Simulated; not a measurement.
**GeN₄H₈: single points with varied inputs**

How do the results and run time of GeN₄H₈ respond when the settings are drawn wide?

Computed with an electronic-structure code, Gaussian basis. Level: the settings change from run to run.

## 1. The geometry

The structure was relaxed beforehand with PBE0-D4 in a triple-zeta def2 set.

13 atoms, charge 0, spin multiplicity 1.

Atoms are counted from 1 here; the program's logs count them from 0.

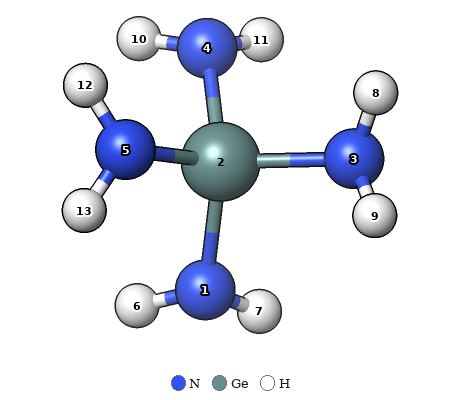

The geometry (nitrogen blue, germanium teal, hydrogen white); atoms are numbered from 1 in the order of the file.

Coordinates:

```mol
GeH8N4
  3D, bonds by distance, orders not assigned

 13 12  0  0  0  0  0  0  0  0999 V2000
   -1.3102    1.1368    0.5020 N   0  0
    0.0186   -0.0425    0.0473 Ge  0  0
   -0.4644   -1.5560    0.9520 N   0  0
    0.2794   -0.6628   -1.6587 N   0  0
    1.5701    0.8027    0.4855 N   0  0
   -1.2791    2.0303    0.0330 H   0  0
   -2.2437    0.7570    0.4332 H   0  0
    0.1875   -2.3198    0.8380 H   0  0
   -0.6163   -1.4055    1.9397 H   0  0
    0.4805    0.0424   -2.3527 H   0  0
   -0.4573   -1.2644   -1.9992 H   0  0
    2.3400    0.7562   -0.1604 H   0  0
    1.5154    1.6908    0.9550 H   0  0
  1  2  8  0
  2  3  8  0
  2  4  8  0
  2  5  8  0
  1  6  8  0
  1  7  8  0
  3  8  8  0
  3  9  8  0
  4 10  8  0
  4 11  8  0
  5 12  8  0
  5 13  8  0
M  END
```

## 2. B97M-V/6-31G

This run has charge -1, multiplicity 2, finite nuclei, the search for lower states set to light.

Input file in.yaml:

```yaml
crystal:
  periodic: [false, false, false]
  atoms:
    - {symbol: N, position_ang: [-1.310196, 1.136832, 0.502023]}
    - {symbol: Ge, position_ang: [0.018564, -0.042530, 0.047335]}
    - {symbol: N, position_ang: [-0.464414, -1.555994, 0.951961]}
    - {symbol: N, position_ang: [0.279379, -0.662817, -1.658695]}
    - {symbol: N, position_ang: [1.570100, 0.802688, 0.485535]}
    - {symbol: H, position_ang: [-1.279111, 2.030346, 0.032966]}
    - {symbol: H, position_ang: [-2.243733, 0.757037, 0.433196]}
    - {symbol: H, position_ang: [0.187523, -2.319786, 0.838040]}
    - {symbol: H, position_ang: [-0.616297, -1.405454, 1.939704]}
    - {symbol: H, position_ang: [0.480486, 0.042387, -2.352650]}
    - {symbol: H, position_ang: [-0.457303, -1.264359, -1.999177]}
    - {symbol: H, position_ang: [2.340018, 0.756165, -0.160374]}
    - {symbol: H, position_ang: [1.515383, 1.690786, 0.955036]}
basis:
  gaussian: {orbitals: 6-31G, nuclear_model: gaussian}
total_charge: -1
magnetization: {spin_polarized: true, initial_magnetization: 1}
hamiltonian: {xc: {name: B97M-V}}
scf: {lower_state_search: light}
output: {forces: true}
```

Launch:

```
> dft run in.yaml --threads 2 --pin off --events-out ev --progress --plain --max-ram 32768MiB --backend cpu
```

Log, cut to the lines that bear on the results:

```text
Functional definition: B97M-V
  name "B97M-V"
  cite "Mardirossian & Head-Gordon, J. Chem. Phys. 142, 074111 (2015) doi:10.1063/1.4907719"
  cite "Becke, J. Chem. Phys. 107, 8554 (1997) doi:10.1063/1.475007"
  cite "Vydrov & Van Voorhis, J. Chem. Phys. 133, 244103 (2010) doi:10.1063/1.3521275"
  # Of w^i u^j: cxij and so on, Table III.
[...]
  gx(w, u) = cx00 + cx01*u + cx02*u^2 + (cx10 + cx11*u)*w
  gss(w, u) = css00 + css02*u^2 + css10*w + (css32*w^3 + css42*w^4)*u^2
  gos(w, u) = cos00 + cos01*u + cos03*u^3 + cos10*w + cos32*w^3*u^2
[...]
      + integral(e_c_pw_mod_opposite_spin*gos(b97_w_opposite, b97_u_opposite)) + vv10(b, c)
1038 factors; integrals over basis functions are off by at most 2.6e-4 eV
[...]
mean field -62584.58404366 eV, -2299.9410422496 hartree, gradient 5.9e-5 eV, S^2 0.750686; 0 other end points of the search recorded, 0 dependent functions left out
[...]
reference -62584.58410509 eV, -2299.9410445072 hartree; 35, 34 occupied and 46, 47 virtual orbitals, 1038 factors
Total energy: -62584.58410509 eV, -2299.9410445072 hartree
Atom 0 at    -1.310196     1.136832     0.502023 Å, force    -0.239679     0.195401     0.574598 eV/Å
Atom 1 at     0.018564    -0.042530     0.047335 Å, force    -0.011737     0.391031    -0.334089 eV/Å
Atom 2 at    -0.464414    -1.555994     0.951961 Å, force    -0.276620    -0.464405     0.183733 eV/Å
Atom 3 at     0.279379    -0.662817    -1.658695 Å, force     0.361851    -0.486374    -0.242593 eV/Å
Atom 4 at     1.570100     0.802688     0.485535 Å, force     0.419890     0.046833     0.271229 eV/Å
Atom 5 at    -1.279111     2.030346     0.032966 Å, force     0.210632     0.725339    -0.281237 eV/Å
Atom 6 at    -2.243733     0.757037     0.433196 Å, force    -0.707105    -0.372314     0.102038 eV/Å
Atom 7 at     0.187523    -2.319786     0.838040 Å, force     0.322352    -0.562882    -0.233980 eV/Å
Atom 8 at    -0.616297    -1.405454     1.939704 Å, force    -0.293390     0.137291     0.609009 eV/Å
Atom 9 at     0.480486     0.042387    -2.352650 Å, force     0.323436     0.599999    -0.431187 eV/Å
Atom 10 at    -0.457303    -1.264359    -1.999177 Å, force    -0.503835    -0.603804    -0.178516 eV/Å
Atom 11 at     2.340018     0.756165    -0.160374 Å, force     0.502022    -0.148770    -0.432497 eV/Å
Atom 12 at     1.515383     1.690786     0.955036 Å, force    -0.107818     0.542653     0.393492 eV/Å
Dipole moment:    -0.006298     0.134531    -0.117926 e Å
```

It took 12 s on 2 threads of AMD EPYC 7R13, shared host; peak memory 0.36 GiB.

Largest force 0.807 eV/Å, ⟨S²⟩ 0.751.

## 3. r2SCAN50/cc-pVTZ-DK

Set apart from the defaults: atoms shaken by 0.15 Å, D4 dispersion.

Input file in.yaml:

```yaml
crystal:
  periodic: [false, false, false]
  atoms:
    - {symbol: N, position_ang: [-1.415868, 1.040433, 0.739208]}
    - {symbol: Ge, position_ang: [-0.064253, -0.300535, 0.063590]}
    - {symbol: N, position_ang: [-0.687516, -1.773358, 0.933122]}
    - {symbol: N, position_ang: [0.093003, -0.586606, -1.698352]}
    - {symbol: N, position_ang: [1.389930, 0.639377, 0.257256]}
    - {symbol: H, position_ang: [-1.283498, 2.058539, -0.216386]}
    - {symbol: H, position_ang: [-2.145337, 1.050809, 0.316656]}
    - {symbol: H, position_ang: [0.214547, -2.202338, 0.795052]}
    - {symbol: H, position_ang: [-0.589503, -1.561630, 1.938845]}
    - {symbol: H, position_ang: [0.292565, -0.082089, -2.691576]}
    - {symbol: H, position_ang: [-0.602802, -1.301561, -1.832012]}
    - {symbol: H, position_ang: [2.371358, 0.688147, 0.077762]}
    - {symbol: H, position_ang: [1.514951, 1.430101, 0.899947]}
basis:
  gaussian: {orbitals: cc-pVTZ-DK}
hamiltonian: {xc: {name: r2SCAN50}, dispersion: d4}
output: {forces: true}
```

Launch:

```
> dft run in.yaml --threads 2 --pin off --events-out ev --progress --plain --max-ram 32768MiB --backend cuda --devices 0, --max-vram 18GiB
```

Log, cut to the lines that bear on the results:

```text
Functional definition: r2SCAN50
  name "r2SCAN50"
  cite "Bursch, Neugebauer, Ehlert & Grimme, J. Chem. Phys. 156, 134105 (2022) doi:10.1063/5.0086040"
  cite "Furness, Kaplan, Ning, Perdew & Sun, J. Phys. Chem. Lett. 11, 8208 (2020) doi:10.1021/acs.jpclett.0c02405"
  cite "Furness, Kaplan, Ning, Perdew & Sun, J. Phys. Chem. Lett. 11, 9248 (2020) doi:10.1021/acs.jpclett.0c03077"
  parent r2scan
[...]
1765 factors; their error is unknown
[...]
mean field -63197.15198776 eV, -2322.4524989819 hartree, gradient 5.0e-5 eV, S^2 0.000000; 0 other end points of the search recorded, 0 dependent functions left out
[...]
reference -63197.15199558 eV, -2322.4524992695 hartree; 34, 34 occupied and 241, 241 virtual orbitals, 1765 factors
Total energy: -63197.24578350 eV, -2322.4559459118 hartree
Relativity: scalar
[...]
Atom 3 at     0.093003    -0.586606    -1.698352 Å, force    -0.616743    -0.400383    -3.254454 eV/Å
Atom 4 at     1.389930     0.639377     0.257256 Å, force     2.871826     3.283248     2.433807 eV/Å
Atom 5 at    -1.283498     2.058539    -0.216386 Å, force     0.774851    -3.337481     3.864486 eV/Å
Atom 6 at    -2.145337     1.050809     0.316656 Å, force   -12.373477    -1.812687    -5.707070 eV/Å
Atom 7 at     0.214547    -2.202338     0.795052 Å, force    -0.075277    -1.701776     0.136175 eV/Å
Atom 8 at    -0.589503    -1.561630     1.938845 Å, force    -0.656677     0.043967    -0.887841 eV/Å
Atom 9 at     0.292565    -0.082089    -2.691576 Å, force    -0.729561    -1.473914     4.498522 eV/Å
Atom 10 at    -0.602802    -1.301561    -1.832012 Å, force     0.173105    -0.035337    -1.001114 eV/Å
Atom 11 at     2.371358     0.688147     0.077762 Å, force    -0.024618    -1.999481    -1.351778 eV/Å
Atom 12 at     1.514951     1.430101     0.899947 Å, force    -1.977614    -0.790957     0.078417 eV/Å
Dipole moment:     0.395427    -0.064124    -0.246004 e Å
```

Wall time 7 s (1 × H100 (card shared with other runs) with 2 threads of AMD EPYC 7R13, shared host); peak host memory 0.9 GiB.

Largest force 13.971 eV/Å, dipole 2.26 D.

## 4. B3LYP/6-31G

Options: density fitting with def2-universal-jkfit, a grid of angular degree 11, D4 dispersion.

Input file in.yaml:

```yaml
crystal:
  periodic: [false, false, false]
  atoms:
    - {symbol: N, position_ang: [-1.310196, 1.136832, 0.502023]}
    - {symbol: Ge, position_ang: [0.018564, -0.042530, 0.047335]}
    - {symbol: N, position_ang: [-0.464414, -1.555994, 0.951961]}
    - {symbol: N, position_ang: [0.279379, -0.662817, -1.658695]}
    - {symbol: N, position_ang: [1.570100, 0.802688, 0.485535]}
    - {symbol: H, position_ang: [-1.279111, 2.030346, 0.032966]}
    - {symbol: H, position_ang: [-2.243733, 0.757037, 0.433196]}
    - {symbol: H, position_ang: [0.187523, -2.319786, 0.838040]}
    - {symbol: H, position_ang: [-0.616297, -1.405454, 1.939704]}
    - {symbol: H, position_ang: [0.480486, 0.042387, -2.352650]}
    - {symbol: H, position_ang: [-0.457303, -1.264359, -1.999177]}
    - {symbol: H, position_ang: [2.340018, 0.756165, -0.160374]}
    - {symbol: H, position_ang: [1.515383, 1.690786, 0.955036]}
basis:
  gaussian: {orbitals: 6-31G, fitting: {mean_field: def2-universal-jkfit}, final_grid: {core_spheres: 5, valence_spheres: 4, degree: 11}}
hamiltonian: {xc: {name: B3LYP}, dispersion: d4}
```

Launch:

```
> dft run in.yaml --threads 2 --pin off --events-out ev --progress --plain --max-ram 32768MiB --backend cpu
```

Log, cut to the lines that bear on the results:

```text
Functional definition: B3LYP
  name "B3LYP"
  cite "Stephens, Devlin, Chabalowski & Frisch, J. Phys. Chem. 98, 11623 (1994) doi:10.1021/j100096a001"
  cite "Becke, Phys. Rev. A 38, 3098 (1988) doi:10.1103/PhysRevA.38.3098"
  cite "Lee, Yang & Parr, Phys. Rev. B 37, 785 (1988) doi:10.1103/PhysRevB.37.785"
  cite "Vosko, Wilk & Nusair, Can. J. Phys. 58, 1200 (1980) doi:10.1139/p80-159"
[...]
718 factors; integrals over basis functions are off by at most 2.3e-2 eV
[...]
mean field -62600.23951068 eV, -2300.5163700511 hartree, gradient 1.4e-5 eV, S^2 0.000000; 0 other end points of the search recorded, 0 dependent functions left out
reference -62600.23985861 eV, -2300.5163828375 hartree; 34, 34 occupied and 47, 47 virtual orbitals, 718 factors
Total energy: -62600.68631786 eV, -2300.5327899121 hartree
```

Run time: 0.91 s. Hardware: 2 threads of AMD EPYC 7R13, shared host.

## 5. SVWN5/cc-pVTZ

Set apart from the defaults: a grid of angular degree 23.

in.yaml: that of step 4 with these lines changed.

```diff
@@ -17,3 +17,4 @@
 basis:
-  gaussian: {orbitals: 6-31G, fitting: {mean_field: def2-universal-jkfit}, final_grid: {core_spheres: 5, valence_spheres: 4, degree: 11}}
-hamiltonian: {xc: {name: B3LYP}, dispersion: d4}
+  gaussian: {orbitals: cc-pVTZ, final_grid: {core_spheres: 8, valence_spheres: 7, degree: 23}}
+hamiltonian: {xc: {name: SVWN5}}
+output: {forces: true}
```

Launch:

```
> dft run in.yaml --threads 2 --pin off --events-out ev --progress --plain --max-ram 32768MiB --backend cuda --devices 0, --max-vram 18GiB
```

Log, cut to the lines that bear on the results:

```text
Functional definition: SVWN5
  name "SVWN5"
  cite "Dirac, Proc. Camb. Phil. Soc. 26, 376 (1930) doi:10.1017/S0305004100016108"
  cite "Slater, Phys. Rev. 81, 385 (1951) doi:10.1103/PhysRev.81.385"
  cite "Vosko, Wilk & Nusair, Can. J. Phys. 58, 1200 (1980) doi:10.1139/p80-159"
[...]
1537 factors; their error is unknown
[...]
mean field -62479.22033858 eV, -2296.0689975061 hartree, gradient 2.7e-5 eV, S^2 0.000000; 0 other end points of the search recorded, 0 dependent functions left out
[...]
reference -62479.22039046 eV, -2296.0689994127 hartree; 34, 34 occupied and 241, 241 virtual orbitals, 1537 factors
Total energy: -62479.22039046 eV, -2296.0689994127 hartree
Atom 0 at    -1.310196     1.136832     0.502023 Å, force     0.556626    -0.360710     0.223341 eV/Å
Atom 1 at     0.018564    -0.042530     0.047335 Å, force    -0.013762     0.017250    -0.023515 eV/Å
[...]
Atom 3 at     0.279379    -0.662817    -1.658695 Å, force     0.235668    -0.000694     0.658346 eV/Å
Atom 4 at     1.570100     0.802688     0.485535 Å, force    -0.490916    -0.451884     0.016687 eV/Å
Atom 5 at    -1.279111     2.030346     0.032966 Å, force     0.072514     0.393731    -0.213532 eV/Å
Atom 6 at    -2.243733     0.757037     0.433196 Å, force    -0.404533    -0.226366    -0.017564 eV/Å
Atom 7 at     0.187523    -2.319786     0.838040 Å, force     0.305993    -0.320701    -0.098716 eV/Å
Atom 8 at    -0.616297    -1.405454     1.939704 Å, force    -0.081344     0.118177     0.431103 eV/Å
Atom 9 at     0.480486     0.042387    -2.352650 Å, force     0.114278     0.348650    -0.267174 eV/Å
Atom 10 at    -0.457303    -1.264359    -1.999177 Å, force    -0.344839    -0.293258    -0.100910 eV/Å
Atom 11 at     2.340018     0.756165    -0.160374 Å, force     0.327140    -0.079372    -0.334300 eV/Å
Atom 12 at     1.515383     1.690786     0.955036 Å, force    -0.093080     0.400071     0.238172 eV/Å
Dipole moment:    -0.045131     0.243007    -0.237240 e Å
```

Wall time 5.5 s (1 × H100 (card shared with other runs) with 2 threads of AMD EPYC 7R13, shared host); peak host memory 0.8 GiB.

Largest force 0.709 eV/Å, dipole 1.65 D.

## 6. B3LYP5/def2-TZVPP

This run has a point charge of 1.00 e beside it.

in.yaml: that of step 5 with these lines changed.

```diff
@@ -17,4 +17,3 @@
 basis:
-  gaussian: {orbitals: cc-pVTZ, final_grid: {core_spheres: 8, valence_spheres: 7, degree: 23}}
-hamiltonian: {xc: {name: SVWN5}}
-output: {forces: true}
+  gaussian: {orbitals: def2-TZVPP, point_charges: [{charge: 1.00, position_ang: [5.325, -0.248, 0.473]}]}
+hamiltonian: {xc: {name: B3LYP5}}
```

Launched as before.

Log, cut to the lines that bear on the results:

```text
Functional definition: B3LYP5
  name "B3LYP5"
  cite "Stephens, Devlin, Chabalowski & Frisch, J. Phys. Chem. 98, 11623 (1994) doi:10.1021/j100096a001"
  cite "Becke, Phys. Rev. A 38, 3098 (1988) doi:10.1103/PhysRevA.38.3098"
  cite "Lee, Yang & Parr, Phys. Rev. B 37, 785 (1988) doi:10.1103/PhysRevB.37.785"
  cite "Vosko, Wilk & Nusair, Can. J. Phys. 58, 1200 (1980) doi:10.1139/p80-159"
[...]
1481 factors; their error is unknown
[...]
mean field -62607.92959299 eV, -2300.7989753635 hartree, gradient 5.5e-5 eV, S^2 0.000000; 0 other end points of the search recorded, 0 dependent functions left out
reference -62607.92986148 eV, -2300.7989852305 hartree; 34, 34 occupied and 250, 250 virtual orbitals, 1481 factors
Total energy: -62607.92986148 eV, -2300.7989852305 hartree
```

Run time: 3.3 s. Hardware: 1 × H100 (card shared with other runs) with 2 threads of AMD EPYC 7R13, shared host; peak host memory 0.81 GiB.

## 7. B3LYP5/cc-pVTZ-DK

Set apart from the defaults: charge -1, multiplicity 2, restricted open-shell orbitals, a grid of angular degree 11, relativity set to scalar, high accuracy.

in.yaml: that of step 6 with these lines changed.

```diff
@@ -17,3 +17,7 @@
 basis:
-  gaussian: {orbitals: def2-TZVPP, point_charges: [{charge: 1.00, position_ang: [5.325, -0.248, 0.473]}]}
-hamiltonian: {xc: {name: B3LYP5}}
+  gaussian: {orbitals: cc-pVTZ-DK, final_grid: {core_spheres: 5, valence_spheres: 4, degree: 11}}
+total_charge: -1
+magnetization: {spin_polarized: false, initial_magnetization: 1}
+hamiltonian: {xc: {name: B3LYP5}, pseudopotentials: {relativity: scalar}}
+accuracy: high
+output: {forces: true}
```

Launched as before.

Log, cut to the lines that bear on the results:

```text
Functional definition: B3LYP5
  name "B3LYP5"
  cite "Stephens, Devlin, Chabalowski & Frisch, J. Phys. Chem. 98, 11623 (1994) doi:10.1021/j100096a001"
  cite "Becke, Phys. Rev. A 38, 3098 (1988) doi:10.1103/PhysRevA.38.3098"
  cite "Lee, Yang & Parr, Phys. Rev. B 37, 785 (1988) doi:10.1103/PhysRevB.37.785"
  cite "Vosko, Wilk & Nusair, Can. J. Phys. 58, 1200 (1980) doi:10.1139/p80-159"
[...]
4916 factors; integrals over basis functions are off by at most 1.9e-8 eV
[...]
mean field -63202.25777659 eV, -2322.6401332606 hartree, gradient 2.6e-8 eV, S^2 0.750000; 2 other end points of the search recorded, 0 dependent functions left out
[...]
reference -63202.25779691 eV, -2322.6401340073 hartree; 35, 34 occupied and 240, 241 virtual orbitals, 4916 factors
Total energy: -63202.25779691 eV, -2322.6401340073 hartree
Relativity: scalar
[...]
Atom 3 at     0.279379    -0.662817    -1.658695 Å, force     0.426661    -0.400922    -0.195570 eV/Å
Atom 4 at     1.570100     0.802688     0.485535 Å, force     0.977749    -0.188346     0.896207 eV/Å
Atom 5 at    -1.279111     2.030346     0.032966 Å, force     0.028496     0.423879    -0.353248 eV/Å
Atom 6 at    -2.243733     0.757037     0.433196 Å, force    -0.448859    -0.203878    -0.033134 eV/Å
Atom 7 at     0.187523    -2.319786     0.838040 Å, force     0.287046    -0.306275    -0.030459 eV/Å
Atom 8 at    -0.616297    -1.405454     1.939704 Å, force    -0.026193     0.070043     0.403028 eV/Å
Atom 9 at     0.480486     0.042387    -2.352650 Å, force     0.025579     0.440920    -0.347756 eV/Å
Atom 10 at    -0.457303    -1.264359    -1.999177 Å, force    -0.365765    -0.294948    -0.141320 eV/Å
Atom 11 at     2.340018     0.756165    -0.160374 Å, force     0.066715     0.065500    -0.425046 eV/Å
Atom 12 at     1.515383     1.690786     0.955036 Å, force    -0.210045     0.369610    -0.053826 eV/Å
Dipole moment:    -0.020604    -0.019424     0.001693 e Å
```

Run time: 23 s. Hardware: 1 × H100 (card shared with other runs) with 2 threads of AMD EPYC 7R13, shared host; peak host memory 1.2 GiB.

Largest force 1.340 eV/Å.

## 8. CAM-B3LYP/def2-mTZVPP

This run has charge +1, multiplicity 2, coordinates scaled by 1.12.

Input file in.yaml:

```yaml
crystal:
  periodic: [false, false, false]
  atoms:
    - {symbol: N, position_ang: [-1.467420, 1.273251, 0.562266]}
    - {symbol: Ge, position_ang: [0.020792, -0.047633, 0.053015]}
    - {symbol: N, position_ang: [-0.520144, -1.742713, 1.066196]}
    - {symbol: N, position_ang: [0.312905, -0.742355, -1.857739]}
    - {symbol: N, position_ang: [1.758512, 0.899010, 0.543799]}
    - {symbol: H, position_ang: [-1.432605, 2.273987, 0.036922]}
    - {symbol: H, position_ang: [-2.512981, 0.847882, 0.485179]}
    - {symbol: H, position_ang: [0.210026, -2.598160, 0.938605]}
    - {symbol: H, position_ang: [-0.690252, -1.574108, 2.172469]}
    - {symbol: H, position_ang: [0.538144, 0.047474, -2.634968]}
    - {symbol: H, position_ang: [-0.512179, -1.416082, -2.239078]}
    - {symbol: H, position_ang: [2.620820, 0.846905, -0.179619]}
    - {symbol: H, position_ang: [1.697229, 1.893681, 1.069641]}
basis:
  gaussian: {orbitals: def2-mTZVPP}
total_charge: 1
magnetization: {spin_polarized: true, initial_magnetization: 1}
hamiltonian: {xc: {name: CAM-B3LYP}}
output: {forces: true}
```

Launch:

```
> dft run in.yaml --threads 2 --pin off --events-out ev --progress --plain --max-ram 32768MiB --backend cpu
```

Log, cut to the lines that bear on the results:

```text
Functional definition: CAM-B3LYP
  name "CAM-B3LYP"
  cite "Yanai, Tew & Handy, Chem. Phys. Lett. 393, 51 (2004) doi:10.1016/j.cplett.2004.06.011"
  cite "Iikura, Tsuneda, Yanai & Hirao, J. Chem. Phys. 115, 3540 (2001) doi:10.1063/1.1383587"
  cite "Becke, Phys. Rev. A 38, 3098 (1988) doi:10.1103/PhysRevA.38.3098"
  cite "Lee, Yang & Parr, Phys. Rev. B 37, 785 (1988) doi:10.1103/PhysRevB.37.785"
  cite "Vosko, Wilk & Nusair, Can. J. Phys. 58, 1200 (1980) doi:10.1139/p80-159"
[...]
  # Exact exchange under (alpha + beta erf(omega r))/r, Becke's under what is left of 1/r.
[...]
1464 factors; their error is unknown
500 factors; integrals over basis functions are off by at most 1.1e-5 eV
[...]
mean field -62601.13721771 eV, -2300.5493601759 hartree, gradient 2.1e-5 eV, S^2 0.823687; 6 other end points of the search recorded, 0 dependent functions left out
[...]
Atom 3 at     0.312905    -0.742355    -1.857739 Å, force    -2.539828     1.321856    -1.323133 eV/Å
Atom 4 at     1.758512     0.899010     0.543799 Å, force    -0.289113     1.016145    -1.061706 eV/Å
Atom 5 at    -1.432605     2.273987     0.036922 Å, force    -0.199967    -2.941758     1.592957 eV/Å
Atom 6 at    -2.512981     0.847882     0.485179 Å, force     3.016689     1.368845     0.253474 eV/Å
Atom 7 at     0.210026    -2.598160     0.938605 Å, force    -2.058995     2.992860     0.500237 eV/Å
Atom 8 at    -0.690252    -1.574108     2.172469 Å, force     0.888828    -0.358469    -3.539599 eV/Å
Atom 9 at     0.538144     0.047474    -2.634968 Å, force    -0.681009    -2.410673     2.224904 eV/Å
Atom 10 at    -0.512179    -1.416082    -2.239078 Å, force     2.479211     1.973558     0.997555 eV/Å
Atom 11 at     2.620820     0.846905    -0.179619 Å, force    -3.014123     0.329870     2.177263 eV/Å
Atom 12 at     1.697229     1.893681     1.069641 Å, force     0.065232    -3.159195    -1.987151 eV/Å
Dipole moment:    -0.423902     0.414178    -0.659571 e Å
```

Run time: 30 s. Hardware: 2 threads of AMD EPYC 7R13, shared host; peak memory 0.84 GiB.

Largest force 3.733 eV/Å, ⟨S²⟩ 0.824.

(Continued in part 2 of 2.)
